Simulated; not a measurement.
# Monte Carlo simulation of the spins in NiF₃

NiF₃ in the trigonal space group R3̄c, with a = 4.767 Å and c = 12.907 Å. Classical Heisenberg spins (432 of them), simulated by Monte Carlo with exchange couplings computed with LDA with a Hubbard term (U − J = 6.0 eV on Ni, a chosen value on which the result depends).

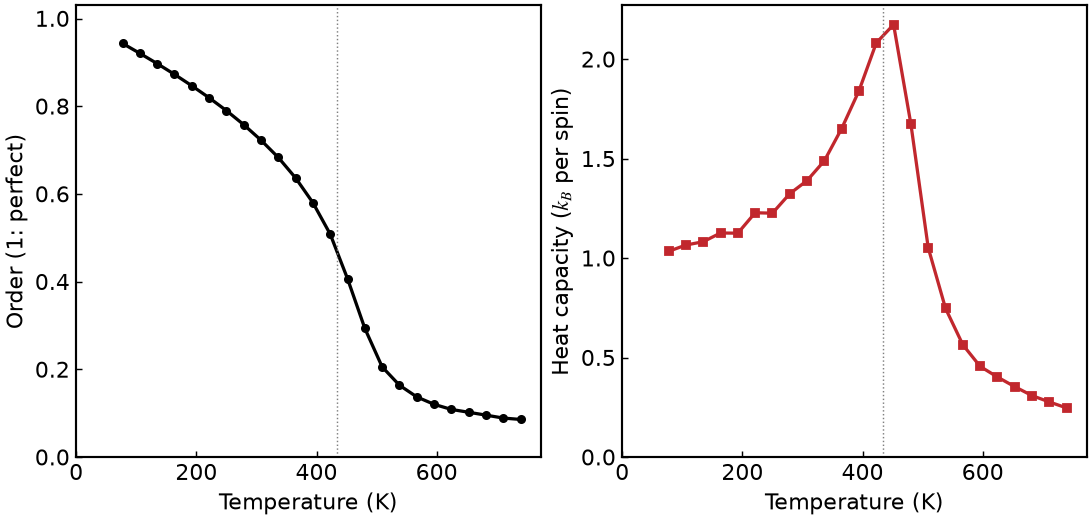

The heat capacity peaks near 435 K, where the ferromagnetic order breaks down; the grid of temperatures makes this uncertain by some 29 K. Mean-field theory with the same couplings puts the transition at 641 K, about 50 % higher, because it leaves out the fluctuations of neighbouring spins. Couplings and temperature belong to the order that was computed; the real material may order differently. Above the peak a little order remains because the simulated piece of crystal is finite, and the scatter of the points is statistical. Towards low temperature the heat capacity tends to one k_B per spin, not to zero: the spins are classical vectors.

The structure is taken as given: this run doesn't tell whether it is the form that the compound takes at room conditions.

Run time: 3.5 min on 4 threads of Arm Neoverse V1, shared host (SCF, exchange couplings and bands, from a saved state, LDA+U, spin-polarised, NiF3, 8 atoms, k-mesh 6×6×6, cutoff 420 eV). The earlier runs whose files it reads are not counted.
